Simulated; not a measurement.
**PBE/STO-3G run of CO (SMILES [C-]#[O+])**

Aim: the vertical ionisation energy of CO at PBE/STO-3G, from 2 runs. 

The results are computed with an electronic-structure code.

38 further runs of the same task are left out: 10 that didn't finish, 28 set aside as unsound or not needed.

**Experimental background.**

NIST CCCBDB quotes, for the gas: vertical ionisation energy 14.01 eV.

The runs below are set against these values where they give the same quantity.

## (1) Starting point

CO has 2 atoms, charge 0, and is taken as a singlet. As SMILES, `[C-]#[O+]`. The shape is that of a PBE0-D4/def2-TZVP optimisation.

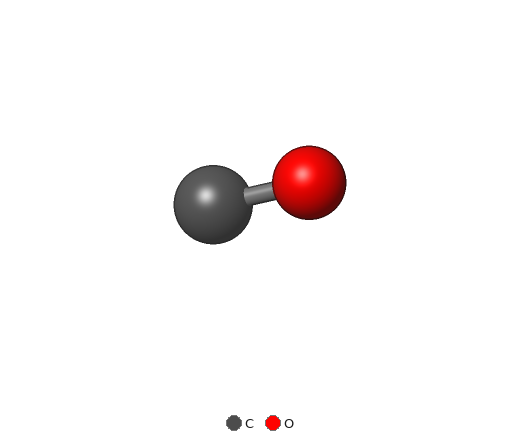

The structure, seen from a chosen angle (carbon dark grey, oxygen red).

## (2) A single-point energy at PBE/STO-3G

job.yaml reads:

```yaml
crystal:
  periodic: [false, false, false]
  atoms:
    - symbol: C
      position_ang: [0.479900, -0.155100, 0.247200]
    - symbol: O
      position_ang: [-0.479900, 0.155100, -0.247200]
basis:
  gaussian:
    orbitals: STO-3G
accuracy: high
hamiltonian:
  xc: {name: PBE}
```

The run is started by

```console
$ dft run job.yaml --threads 1 --pin off --max-ram 2610MiB --events-out events.jsonl --progress --plain --runs-dir runs
```

Log:

```text
Warning: RAYON_NUM_THREADS=1 ignored (pool sized by the plan → 1); use --threads N
Functional definition: PBE
  name "PBE"
  parameter kappa = 0.804
  parameter beta = 0.06672455060314922
  exchange = pbe_x(kappa = kappa, mu = beta*pi^2/3)
  correlation = pbe_c(beta = beta)
149 factors; integrals over basis functions are off by at most 8.6e-9 eV
mean field evaluation 1: about -3037.7726 eV, gradient 1.1e1 eV
mean field evaluation 2: about -3036.7878 eV, gradient 2.3e1 eV
mean field evaluation 4: about -3038.0474 eV, gradient 4.3e-1 eV
mean field evaluation 8: about -3038.0117 eV, gradient 2.5e-3 eV
mean field evaluation 16: about -3038.0117 eV, gradient 5.8e-9 eV
mean field -3038.01173938 eV, -111.6448721839 hartree, gradient 5.7e-9 eV, S^2 0.000000; 0 other end points of the search recorded, 0 dependent functions left out
reference -3038.01174016 eV, -111.6448722125 hartree; 7, 7 occupied and 3, 3 virtual orbitals, 149 factors
Total energy: -3038.01174016 eV, -111.6448722125 hartree
```

Wall time 0.26 s (1 thread of Intel Xeon Platinum 8375C at 2.90GHz (Ice Lake), shared host).

## (3) The doublet cation

input.yaml reads:

```yaml
basis:
  gaussian:
    orbitals: STO-3G
crystal:
  periodic: [false, false, false]
  atoms:
    - {symbol: C, position_ang: [0.479900, -0.155100, 0.247200]}
    - {symbol: O, position_ang: [-0.479900, 0.155100, -0.247200]}
magnetization:
  spin_polarized: true
  initial_magnetization: 1
total_charge: 1
accuracy: high
hamiltonian:
  xc: pbe
```

The run is started by

```console
$ dft run input.yaml --threads 1 --pin off --max-ram 2610MiB --events-out events.jsonl --progress --plain --runs-dir runs
```

Log:

```text
Warning: RAYON_NUM_THREADS=1 ignored (pool sized by the plan → 1); use --threads N
[... 6 set-up lines as earlier in the session ...]
149 factors; integrals over basis functions are off by at most 8.6e-9 eV
mean field evaluation 1: about -3018.2387 eV, gradient 3.6e1 eV
mean field evaluation 2: about -2926.7718 eV, gradient 1.2e2 eV
mean field evaluation 4: about -3025.7781 eV, gradient 4.5e0 eV
mean field evaluation 8: about -3025.8304 eV, gradient 1.2e-1 eV
mean field evaluation 16: about -3025.8305 eV, gradient 2.5e-6 eV
mean field -3025.83049538 eV, -111.1972197238 hartree, gradient 5.1e-9 eV, S^2 0.761394; 0 other end points of the search recorded, 0 dependent functions left out
reference -3025.83049624 eV, -111.1972197551 hartree; 7, 6 occupied and 3, 4 virtual orbitals, 149 factors
Total energy: -3025.83049624 eV, -111.1972197551 hartree
```

Run time: 0.42 s. Hardware: 1 thread of Intel Xeon Platinum 8375C at 2.90GHz (Ice Lake), shared host.

## (4) Summary of results

At PBE/STO-3G:

| quantity | value |
| --- | --- |
| singlet CO: total energy | -111.64487 Eh |
| doublet cation: total energy | -111.19722 Eh |
| doublet cation: ⟨S²⟩ | 0.761 |
| vertical ionisation energy (to the doublet cation) | 12.181 eV |

In words: The vertical ionisation energy comes to 12.18 eV (1175 kJ/mol). The measured vertical value is 14.01 eV (NIST CCCBDB): this level is 1.83 eV (13 %) too low. In a minimal basis such a difference can be off by several eV, whatever the method.
